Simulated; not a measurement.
**LiMgH (singlet): one geometry, many settings at angle Li1–Mg2–H3 = 102.8°**

What do other methods and options give for LiMgH (singlet) at this geometry, and how long do they take?

Method: the settings change from run to run; program: unnamed code, Gaussian basis.

24 further runs of the same task are left out: 14 for a known fault of the program, 6 that didn't finish, 4 set aside as unsound or not needed.

### 1 What is computed

The geometry derives from a PBE0/def2-TZVP stationary point (not a proven minimum). One angle is set to the value named; bond lengths are kept.

3 atoms, charge 0, spin multiplicity 1.

Atoms are counted from 1 here; the program's logs count them from 0.

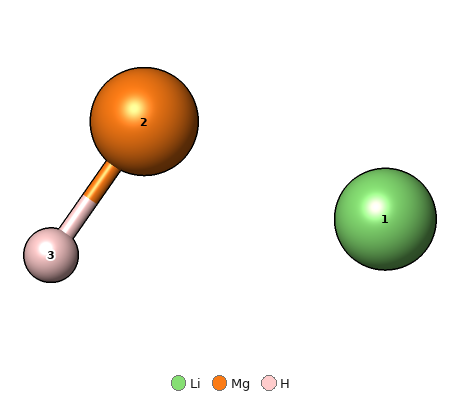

The structure; lithium green, magnesium orange, hydrogen pink; atoms are numbered from 1 in the order of the file.

Coordinates:

```mol
HLiMg
  3D, bonds by distance, orders not assigned

  3  1  0  0  0  0  0  0  0  0999 V2000
    1.3319    0.0000    1.7538 Li  0  0
   -0.4086    0.0000   -0.4266 Mg  0  0
    0.6809    0.0000   -1.7913 H   0  0
  2  3  8  0
M  END
```

### 2 CCSD(T) on UHF/6-31G*

in.yaml reads:

```yaml
crystal:
  periodic: [false, false, false]
  atoms:
    - {symbol: Li, position_ang: [1.331949, 0.000000, 1.753802]}
    - {symbol: Mg, position_ang: [-0.408613, 0.000000, -0.426562]}
    - {symbol: H, position_ang: [0.680868, 0.000000, -1.791331]}
basis:
  gaussian: {orbitals: "6-31G*"}
magnetization: {spin_polarized: true, initial_magnetization: 0}
correlation: {method: ccsd_t, electrons: outside_noble_gas}
accuracy: high
scf: {lower_state_search: off}
```

On the command line:

```sh
> dft run in.yaml --threads 1 --pin off --events-out ev --progress --plain --max-ram 2393MiB
```

Standard output:

```text
Functional definition: HF
  name "HF"
  cite "Fock, Z. Phys. 61, 126 (1930) doi:10.1007/BF01340294"
  parent pbe
  exchange = exact_x
  correlation = 0
these checks for a lower state are left out or cut short: stability, starts, cluster_reference, orbital_swaps, neighbouring_geometries, increment
656 factors; integrals over basis functions are off by at most 3.4e-9 eV
mean field evaluation 1: about -5647.6131 eV, gradient 5.1e0 eV
mean field evaluation 2: about -5647.6427 eV, gradient 5.1e0 eV
mean field evaluation 4: about -5648.1367 eV, gradient 3.7e-1 eV
mean field evaluation 8: about -5648.1412 eV, gradient 5.9e-4 eV
mean field -5648.14124708 eV, -207.5653623827 hartree, gradient 9.0e-8 eV, S^2 0.000000; 0 other end points of the search recorded, 0 dependent functions left out
6 core orbitals not correlated: weight in the atoms' cores, before any rotation towards them, 1.000 or more for the frozen orbitals, at most 0.000 for the correlated occupied ones
reference -5648.14124708 eV, -207.5653623827 hartree; 2, 2 occupied and 28, 28 virtual orbitals, 656 factors
second order -1.05892878 eV of doubles, -0.00000000 eV of singles
cycle   1  -1.33824306 eV  change   -2.8e-1 eV  update   7.1e-2
cycle   2  -1.52011684 eV  change   -1.8e-1 eV  update   3.5e-2
cycle   3  -1.52928154 eV  change   -9.2e-3 eV  update   1.0e-2
cycle   4  -1.53208592 eV  change   -2.8e-3 eV  update   5.0e-3
cycle   5  -1.53363681 eV  change   -1.6e-3 eV  update   2.2e-3
cycle   6  -1.53333427 eV  change    3.0e-4 eV  update   1.0e-3
cycle   7  -1.53312469 eV  change    2.1e-4 eV  update   5.2e-4
cycle   8  -1.53329038 eV  change   -1.7e-4 eV  update   2.8e-4
cycle   9  -1.53333358 eV  change   -4.3e-5 eV  update   1.4e-4
cycle  10  -1.53329165 eV  change    4.2e-5 eV  update   6.0e-5
cycle  11  -1.53328684 eV  change    4.8e-6 eV  update   2.7e-5
cycle  12  -1.53329019 eV  change   -3.4e-6 eV  update   1.1e-5
cycle  13  -1.53329700 eV  change   -6.8e-6 eV  update   5.4e-6
cycle  14  -1.53329738 eV  change   -3.8e-7 eV  update   2.4e-6
cycle  15  -1.53329630 eV  change    1.1e-6 eV  update   1.1e-6
cycle  16  -1.53329611 eV  change    1.9e-7 eV  update   4.1e-7
cycle  17  -1.53329616 eV  change   -4.8e-8 eV  update   2.0e-7
cycle  18  -1.53329625 eV  change   -9.1e-8 eV  update   1.1e-7
cycle  19  -1.53329625 eV  change    1.6e-9 eV  update   4.9e-8
cycle  20  -1.53329626 eV  change   -7.2e-9 eV  update   2.9e-8
cycle  21  -1.53329634 eV  change   -7.6e-8 eV  update   2.1e-7
cycle  22  -1.53329636 eV  change   -2.4e-8 eV  update   1.2e-7
cycle  23  -1.53329639 eV  change   -2.8e-8 eV  update   4.6e-8
cycle  24  -1.53329640 eV  change   -8.7e-9 eV  update   1.6e-8
cycle  25  -1.53329640 eV  change   -6.2e-9 eV  update   6.1e-9
cycle  26  -1.53329640 eV  change   -2.9e-9 eV  update   2.3e-9
cycle  27  -1.53329641 eV  change   -1.1e-9 eV  update  7.9e-10
cycle  28  -1.53329641 eV  change  -3.6e-10 eV  update  3.5e-10
perturbative correction -0.02749719 eV, -0.0010105029 hartree
Total energy: -5649.70204068 eV, -207.6227204893 hartree
Checks for a lower state left out: stability, starts, cluster_reference, orbital_swaps, neighbouring_geometries, increment
```

Run time: 1 s. Hardware: 1 thread of Arm Neoverse V1, shared host.

From the report: ⟨S²⟩ of the determinant 0.000 (pure singlet: 0.00); correlation -1.5608 eV; T1 0.023; largest double amplitude 0.11.

### 3 CCSD(T)/STO-3G

in.yaml reads:

```yaml
crystal:
  periodic: [false, false, false]
  atoms:
    - {symbol: Li, position_ang: [1.331949, 0.000000, 1.753802]}
    - {symbol: Mg, position_ang: [-0.408613, 0.000000, -0.426562]}
    - {symbol: H, position_ang: [0.680868, 0.000000, -1.791331]}
basis:
  gaussian: {orbitals: STO-3G}
magnetization: {spin_polarized: false}
hamiltonian: {xc: {name: r2SCAN}}
correlation: {method: ccsd_t, electrons: valence}
output: {forces: true}
```

The command is unchanged.

Standard output:

```text
Functional definition: r2SCAN
  name "r2SCAN"
  cite "Furness, Kaplan, Ning, Perdew & Sun, J. Phys. Chem. Lett. 11, 8208 (2020) doi:10.1021/acs.jpclett.0c02405"
  cite "Furness, Kaplan, Ning, Perdew & Sun, J. Phys. Chem. Lett. 11, 9248 (2020) doi:10.1021/acs.jpclett.0c03077"
  parent r2scan
  parameter k0 = 0.174
  parameter k1 = 0.065
  parameter a1 = 4.9479
  exchange = r2scan_x(k0 = k0, k1 = k1, a1 = a1)
  correlation = r2scan_c
153 factors; integrals over basis functions are off by at most 7.4e-4 eV
mean field evaluation 1: about -5588.1569 eV, gradient 2.5e1 eV
mean field evaluation 2: about -5588.1483 eV, gradient 2.5e1 eV
mean field evaluation 4: about -5590.9707 eV, gradient 1.3e0 eV
mean field evaluation 8: about -5591.0002 eV, gradient 1.4e-1 eV
mean field evaluation 16: about -5591.0004 eV, gradient 8.6e-7 eV
mean field -5591.00038511 eV, -205.4654744365 hartree, gradient 8.7e-7 eV, S^2 0.000000; 0 other end points of the search recorded, 0 dependent functions left out; unrestricted orbitals would lower it
1 core orbitals not correlated: weight in the atoms' cores, before any rotation towards them, 1.000 or more for the frozen orbitals, at most 0.000 for the correlated occupied ones
reference -5577.32498046 eV, -204.9629125852 hartree; 7, 7 occupied and 7, 7 virtual orbitals, 153 factors
second order -1.49348131 eV of doubles, -0.17842639 eV of singles
cycle   1  -1.80081548 eV  change   -1.4e-1 eV  update   8.4e-2
cycle   2  -1.95991526 eV  change   -1.6e-1 eV  update   4.6e-2
cycle   3  -2.04429239 eV  change   -8.4e-2 eV  update   3.2e-2
cycle   4  -2.05057894 eV  change   -6.3e-3 eV  update   1.4e-2
cycle   5  -2.05775751 eV  change   -7.2e-3 eV  update   6.2e-3
cycle   6  -2.05873524 eV  change   -9.8e-4 eV  update   2.5e-3
cycle   7  -2.05786890 eV  change    8.7e-4 eV  update   1.2e-3
cycle   8  -2.05835179 eV  change   -4.8e-4 eV  update   4.6e-4
cycle   9  -2.05851490 eV  change   -1.6e-4 eV  update   1.5e-4
cycle  10  -2.05842939 eV  change    8.6e-5 eV  update   5.5e-5
cycle  11  -2.05844052 eV  change   -1.1e-5 eV  update   1.9e-5
cycle  12  -2.05843232 eV  change    8.2e-6 eV  update   1.0e-5
cycle  13  -2.05843624 eV  change   -3.9e-6 eV  update   4.1e-6
perturbative correction -0.06179101 eV, -0.0022707779 hartree
the calculation of the forces begins
Total energy: -5579.44520771 eV, -205.0408294996 hartree
Atom 0 at     1.331949     0.000000     1.753802 Å, force    -1.152997    -0.000000    -0.447025 eV/Å
Atom 1 at    -0.408613     0.000000    -0.426562 Å, force     3.363230     0.000000    -0.728379 eV/Å
Atom 2 at     0.680868     0.000000    -1.791331 Å, force    -2.210232    -0.000000     1.175404 eV/Å
Dipole moment:    -1.021884    -0.000000    -0.621323 e Å
```

It took 2 s on 1 thread of Arm Neoverse V1, shared host.

From the report: correlation -2.1202 eV; T1 0.032; largest double amplitude 0.19. The orbitals are Kohn-Sham ones, so correlation energy and T1 don't compare with those on Hartree-Fock orbitals.

### 4 BCCD on RHF/def2-SVP

Edit in.yaml of step 3 so:

```diff
@@ -7,6 +7,5 @@
 basis:
-  gaussian: {orbitals: STO-3G}
+  gaussian: {orbitals: def2-SVP}
 magnetization: {spin_polarized: false}
-hamiltonian: {xc: {name: r2SCAN}}
-correlation: {method: ccsd_t, electrons: valence}
-output: {forces: true}
+correlation: {method: bccd, electrons: all}
+scf: {lower_state_search: off}
```

Same command.

Standard output:

```text
Functional definition: HF
  name "HF"
  cite "Fock, Z. Phys. 61, 126 (1930) doi:10.1007/BF01340294"
  parent pbe
  exchange = exact_x
  correlation = 0
these checks for a lower state are left out or cut short: stability, starts, cluster_reference, orbital_swaps, neighbouring_geometries, increment
324 factors; integrals over basis functions are off by at most 6.2e-4 eV
mean field evaluation 1: about -5645.8856 eV, gradient 7.1e0 eV
mean field evaluation 2: about -5645.8976 eV, gradient 7.2e0 eV
mean field evaluation 4: about -5646.3869 eV, gradient 5.1e-1 eV
mean field evaluation 8: about -5646.3914 eV, gradient 9.3e-4 eV
mean field -5646.39143169 eV, -207.5010578531 hartree, gradient 5.4e-6 eV, S^2 0.000000; 0 other end points of the search recorded, 0 dependent functions left out
reference -5646.39143169 eV, -207.5010578531 hartree; 8, 8 occupied and 24, 24 virtual orbitals, 324 factors
second order -1.42717790 eV of doubles, -0.00000000 eV of singles
cycle   1  -1.74300446 eV  change   -3.2e-1 eV  update   7.2e-2
cycle   2  -1.92753273 eV  change   -1.8e-1 eV  update   3.4e-2
cycle   3  -1.93034643 eV  change   -2.8e-3 eV  update   9.6e-3
cycle   4  -1.93160534 eV  change   -1.3e-3 eV  update   4.1e-3
cycle   5  -1.93277719 eV  change   -1.2e-3 eV  update   1.6e-3
cycle   6  -1.93230271 eV  change    4.7e-4 eV  update   6.2e-4
cycle   7  -1.93224529 eV  change    5.7e-5 eV  update   2.3e-4
cycle   8  -1.93232778 eV  change   -8.2e-5 eV  update   1.0e-4
cycle   9  -1.93232453 eV  change    3.2e-6 eV  update   4.6e-5
cycle  10  -1.93230771 eV  change    1.7e-5 eV  update   2.0e-5
Total energy: -5648.32373940 eV, -207.5720688517 hartree
Checks for a lower state left out: stability, starts, cluster_reference, orbital_swaps, neighbouring_geometries, increment
```

Wall time 0.6 s (1 thread of Arm Neoverse V1, shared host).

From the report: correlation -1.9323 eV; largest double amplitude 0.12.

### 5 CASSCF(4,8)/cc-pVDZ

Edit in.yaml of step 4 so:

```diff
@@ -7,5 +7,5 @@
 basis:
-  gaussian: {orbitals: def2-SVP}
-magnetization: {spin_polarized: false}
-correlation: {method: bccd, electrons: all}
+  gaussian: {orbitals: cc-pVDZ}
+correlation: {active_space: {window: {electrons: 4, orbitals: 8}, states: [{multiplicity: 1, weights: [0.5, 1, 1]}, {multiplicity: 3, weights: [1]}], root: 2}}
 scf: {lower_state_search: off}
+output: {forces: true}
```

Same command.

Standard output:

```text
Functional definition: HF
  name "HF"
  cite "Fock, Z. Phys. 61, 126 (1930) doi:10.1007/BF01340294"
  parent pbe
  exchange = exact_x
  correlation = 0
these checks for a lower state are left out or cut short: stability, starts, cluster_reference, orbital_swaps, neighbouring_geometries, increment
663 factors; integrals over basis functions are off by at most 2.1e-7 eV
mean field evaluation 1: about -5648.0197 eV, gradient 7.2e0 eV
mean field evaluation 2: about -5648.0458 eV, gradient 7.3e0 eV
mean field evaluation 4: about -5648.5332 eV, gradient 5.2e-1 eV
mean field evaluation 8: about -5648.5377 eV, gradient 4.8e-4 eV
mean field -5648.53773834 eV, -207.5799331676 hartree, gradient 4.4e-6 eV, S^2 0.000000; 0 other end points of the search recorded, 0 dependent functions left out
reference -5648.53773834 eV, -207.5799331676 hartree; 8, 8 occupied and 29, 29 virtual orbitals, 663 factors
state -5649.51385714 eV, -207.6158048719 hartree
state -5648.04718969 eV, -207.5619058371 hartree
state -5647.31097262 eV, -207.5348503589 hartree
state -5648.81906106 eV, -207.5902715869 hartree
the calculation of the forces begins
Total energy: -5647.31097262 eV, -207.5348503589 hartree
Atom 0 at     1.331949     0.000000     1.753802 Å, force     0.095743    -0.000000     0.128028 eV/Å
Atom 1 at    -0.408613     0.000000    -0.426562 Å, force    -0.370230     0.000000     0.228746 eV/Å
Atom 2 at     0.680868     0.000000    -1.791331 Å, force     0.274488    -0.000000    -0.356774 eV/Å
Dipole moment:     0.164114    -0.000000     0.540629 e Å
Checks for a lower state left out: stability, starts, cluster_reference, orbital_swaps, neighbouring_geometries, increment
```

It took 1.9 s on 1 thread of Arm Neoverse V1, shared host.

From the report: 784 determinants; active occupations (of the averaged states) 1.93, 1.11, 0.56, 0.29, 0.05, 0.03, 0.01, 0.01.

### 6 BCCD(T) on RHF/6-31G

in.yaml reads:

```yaml
crystal:
  periodic: [false, false, false]
  atoms:
    - {symbol: Li, position_ang: [1.331949, 0.000000, 1.753802]}
    - {symbol: Mg, position_ang: [-0.408613, 0.000000, -0.426562]}
    - {symbol: H, position_ang: [0.680868, 0.000000, -1.791331]}
basis:
  gaussian: {orbitals: 6-31G}
magnetization: {spin_polarized: false}
hamiltonian: {pseudopotentials: {relativity: none}}
correlation: {method: bccd_t, electrons: valence}
accuracy: high
output: {forces: true}
```

Same command.

Standard output:

```text
Functional definition: HF
  name "HF"
  cite "Fock, Z. Phys. 61, 126 (1930) doi:10.1007/BF01340294"
  parent pbe
  exchange = exact_x
  correlation = 0
526 factors; integrals over basis functions are off by at most 3.1e-9 eV
mean field evaluation 1: about -5647.4840 eV, gradient 6.8e0 eV
mean field evaluation 2: about -5647.5124 eV, gradient 6.9e0 eV
mean field evaluation 4: about -5647.9922 eV, gradient 4.8e-1 eV
mean field evaluation 8: about -5647.9962 eV, gradient 6.7e-4 eV
mean field evaluation 16: about -5647.9551 eV, gradient 8.2e-2 eV
mean field evaluation 32: about -5643.7198 eV, gradient 6.8e-3 eV
mean field -5647.99624311 eV, -207.5600335851 hartree, gradient 8.4e-8 eV, S^2 0.000000; 0 other end points of the search recorded, 0 dependent functions left out; unrestricted orbitals would lower it
1 core orbitals not correlated: weight in the atoms' cores, before any rotation towards them, 1.000 or more for the frozen orbitals, at most 0.000 for the correlated occupied ones
reference -5647.99624311 eV, -207.5600335851 hartree; 7, 7 occupied and 16, 16 virtual orbitals, 526 factors
second order -0.87621453 eV of doubles, -0.00000000 eV of singles
cycle   1  -1.12512909 eV  change   -2.5e-1 eV  update   7.3e-2
cycle   2  -1.30881747 eV  change   -1.8e-1 eV  update   3.8e-2
cycle   3  -1.31635403 eV  change   -7.5e-3 eV  update   1.2e-2
cycle   4  -1.31804063 eV  change   -1.7e-3 eV  update   6.3e-3
cycle   5  -1.32026374 eV  change   -2.2e-3 eV  update   3.2e-3
cycle   6  -1.31932952 eV  change    9.3e-4 eV  update   1.4e-3
cycle   7  -1.31908925 eV  change    2.4e-4 eV  update   6.3e-4
cycle   8  -1.31935624 eV  change   -2.7e-4 eV  update   3.1e-4
cycle   9  -1.31932087 eV  change    3.5e-5 eV  update   1.4e-4
cycle  10  -1.31928363 eV  change    3.7e-5 eV  update   7.0e-5
cycle  11  -1.31926937 eV  change    1.4e-5 eV  update   3.3e-5
cycle  12  -1.31927342 eV  change   -4.0e-6 eV  update   1.5e-5
cycle  13  -1.31928154 eV  change   -8.1e-6 eV  update   5.6e-6
cycle  14  -1.31928135 eV  change    1.9e-7 eV  update   2.3e-6
cycle  15  -1.31928052 eV  change    8.3e-7 eV  update   8.4e-7
cycle  16  -1.31928049 eV  change    2.6e-8 eV  update   3.2e-7
cycle  17  -1.31928045 eV  change    3.9e-8 eV  update   1.6e-7
cycle  18  -1.31928053 eV  change   -7.5e-8 eV  update   8.6e-8
cycle  19  -1.31928060 eV  change   -6.7e-8 eV  update   6.0e-8
cycle  20  -1.31928065 eV  change   -5.1e-8 eV  update   3.6e-8
cycle  21  -1.31928068 eV  change   -2.8e-8 eV  update   3.7e-8
cycle  22  -1.31928052 eV  change    1.5e-7 eV  update   1.1e-7
cycle  23  -1.31928048 eV  change    4.1e-8 eV  update   4.9e-8
cycle  24  -1.31928049 eV  change   -7.6e-9 eV  update   2.1e-8
cycle  25  -1.31928049 eV  change   -3.1e-9 eV  update   1.1e-8
cycle  26  -1.31928049 eV  change  -8.7e-11 eV  update   6.6e-9
cycle  27  -1.31928049 eV  change   4.6e-10 eV  update   4.2e-9
cycle  28  -1.31928049 eV  change  -5.6e-10 eV  update   2.9e-9
cycle  29  -1.31928049 eV  change  -4.3e-10 eV  update   1.5e-9
perturbative correction -0.02311054 eV, -0.0008492968 hartree
the calculation of the forces begins
Total energy: -5649.33863415 eV, -207.6093655458 hartree
Atom 0 at     1.331949     0.000000     1.753802 Å, force    -0.097274     0.000000     0.377232 eV/Å
Atom 1 at    -0.408613     0.000000    -0.426562 Å, force     0.143327    -0.000000     0.362421 eV/Å
Atom 2 at     0.680868     0.000000    -1.791331 Å, force    -0.046052     0.000000    -0.739654 eV/Å
Dipole moment:     0.250137     0.000000     0.557753 e Å
```

It took 1.5 s on 1 thread of Arm Neoverse V1, shared host.

From the report: correlation -1.3424 eV; largest double amplitude 0.13.

### 7 BCCD(T) on UHF/6-31++G**

in.yaml reads:

```yaml
crystal:
  periodic: [false, false, false]
  atoms:
    - {symbol: Li, position_ang: [1.331949, 0.000000, 1.753802]}
    - {symbol: Mg, position_ang: [-0.408613, 0.000000, -0.426562]}
    - {symbol: H, position_ang: [0.680868, 0.000000, -1.791331]}
basis:
  gaussian: {orbitals: "6-31++G**"}
magnetization: {spin_polarized: true, initial_magnetization: 0}
hamiltonian: {pseudopotentials: {relativity: none}}
correlation: {method: bccd_t, electrons: outside_noble_gas}
scf: {lower_state_search: full}
output: {forces: true}
```

The command is unchanged.

Standard output:

```text
Functional definition: HF
  name "HF"
  cite "Fock, Z. Phys. 61, 126 (1930) doi:10.1007/BF01340294"
  parent pbe
  exchange = exact_x
  correlation = 0
414 factors; integrals over basis functions are off by at most 8.0e-4 eV
mean field evaluation 1: about -5647.6503 eV, gradient 5.3e0 eV
mean field evaluation 2: about -5647.6800 eV, gradient 5.4e0 eV
mean field evaluation 4: about -5648.1835 eV, gradient 3.8e-1 eV
mean field evaluation 8: about -5648.1884 eV, gradient 5.8e-4 eV
mean field evaluation 16: about -5648.2986 eV, gradient 3.1e-2 eV
mean field evaluation 32: about -5648.1884 eV, gradient 8.3e-4 eV
mean field evaluation 64: about -5647.9777 eV, gradient 2.8e0 eV
mean field evaluation 96: about -5648.2983 eV, gradient 7.9e-2 eV
mean field evaluation 128: about -5640.1359 eV, gradient 3.3e0 eV
mean field evaluation 160: about -5648.2986 eV, gradient 6.7e-3 eV
mean field evaluation 192: about -5647.8539 eV, gradient 2.0e0 eV
mean field evaluation 224: about -5644.9387 eV, gradient 1.6e0 eV
mean field evaluation 256: about -5646.5599 eV, gradient 2.7e-3 eV
mean field evaluation 288: about -5642.8477 eV, gradient 2.8e0 eV
mean field evaluation 320: about -5645.2404 eV, gradient 1.4e0 eV
mean field evaluation 352: about -5645.6523 eV, gradient 2.1e0 eV
mean field evaluation 384: about -5646.5598 eV, gradient 2.1e-2 eV
mean field evaluation 416: about -5647.1172 eV, gradient 1.0e0 eV
mean field evaluation 448: about -5646.5599 eV, gradient 5.4e-3 eV
mean field evaluation 480: about -5641.0446 eV, gradient 2.4e0 eV
mean field evaluation 512: about -5645.8523 eV, gradient 1.6e0 eV
mean field evaluation 544: about -5644.1287 eV, gradient 1.1e-1 eV
mean field -5648.29864789 eV, -207.5711467556 hartree, gradient 3.3e-6 eV, S^2 0.484911; 12 other end points of the search recorded, 0 dependent functions left out
determinant -5648.29864789 eV, -207.5711467556 hartree, with singles and doubles -5649.88660433 eV, -207.6295030783 hartree
determinant -5647.21915588 eV, -207.5314761560 hartree, with singles and doubles -5648.67417335 eV, -207.5849470619 hartree
determinant -5646.55993320 eV, -207.5072501694 hartree, with singles and doubles -5648.11645872 eV, -207.5644514270 hartree
6 core orbitals not correlated: weight in the atoms' cores, before any rotation towards them, 1.000 or more for the frozen orbitals, at most 0.000 for the correlated occupied ones
reference -5648.29864789 eV, -207.5711467556 hartree; 2, 2 occupied and 40, 40 virtual orbitals, 414 factors
second order -0.97010720 eV of doubles, -0.00000000 eV of singles
cycle   1  -1.64321050 eV  change   -1.4e-1 eV  update   5.9e-2
cycle   2  -1.60305192 eV  change    4.0e-2 eV  update   2.5e-2
cycle   3  -1.58299028 eV  change    2.0e-2 eV  update   1.5e-2
cycle   4  -1.58053526 eV  change    2.5e-3 eV  update   9.9e-3
cycle   5  -1.58205794 eV  change   -1.5e-3 eV  update   7.2e-3
cycle   6  -1.58353821 eV  change   -1.5e-3 eV  update   4.9e-3
cycle   7  -1.58383105 eV  change   -2.9e-4 eV  update   3.1e-3
cycle   8  -1.58390994 eV  change   -7.9e-5 eV  update   1.6e-3
cycle   9  -1.58380855 eV  change    1.0e-4 eV  update   7.1e-4
cycle  10  -1.58377582 eV  change    3.3e-5 eV  update   3.2e-4
cycle  11  -1.58376374 eV  change    1.2e-5 eV  update   1.4e-4
cycle  12  -1.58374129 eV  change    2.2e-5 eV  update   7.7e-5
cycle  13  -1.58372744 eV  change    1.4e-5 eV  update   4.3e-5
cycle  14  -1.58372775 eV  change   -3.1e-7 eV  update   2.3e-5
cycle  15  -1.58373534 eV  change   -7.6e-6 eV  update   1.3e-5
cycle  16  -1.58373905 eV  change   -3.7e-6 eV  update   7.1e-6
cycle  17  -1.58374066 eV  change   -1.6e-6 eV  update   4.3e-6
cycle  18  -1.58374083 eV  change   -1.7e-7 eV  update   3.0e-6
cycle  19  -1.58374085 eV  change   -2.5e-8 eV  update   1.8e-6
cycle  20  -1.58374101 eV  change   -1.6e-7 eV  update   1.1e-6
cycle  21  -1.58374147 eV  change   -4.7e-7 eV  update   7.2e-7
cycle  22  -1.58374177 eV  change   -2.9e-7 eV  update   3.9e-7
cycle  23  -1.58374187 eV  change   -1.0e-7 eV  update   2.7e-7
perturbative correction -0.02871174 eV, -0.0010551371 hartree
the calculation of the forces begins
Total energy: -5649.91110150 eV, -207.6304033329 hartree
Atom 0 at     1.331949     0.000000     1.753802 Å, force    -0.177749    -0.000000     0.257216 eV/Å
Atom 1 at    -0.408613     0.000000    -0.426562 Å, force     0.384678     0.000000     0.250223 eV/Å
Atom 2 at     0.680868     0.000000    -1.791331 Å, force    -0.206930    -0.000000    -0.507439 eV/Å
Dipole moment:     0.334438    -0.000000     0.738271 e Å
```

Run time: 5.5 s. Hardware: 1 thread of Arm Neoverse V1, shared host.

From the report: ⟨S²⟩ of the determinant 0.485 (pure singlet: 0.00); correlation -1.6125 eV; largest double amplitude 0.07.

(Continued in part 2 of 2.)
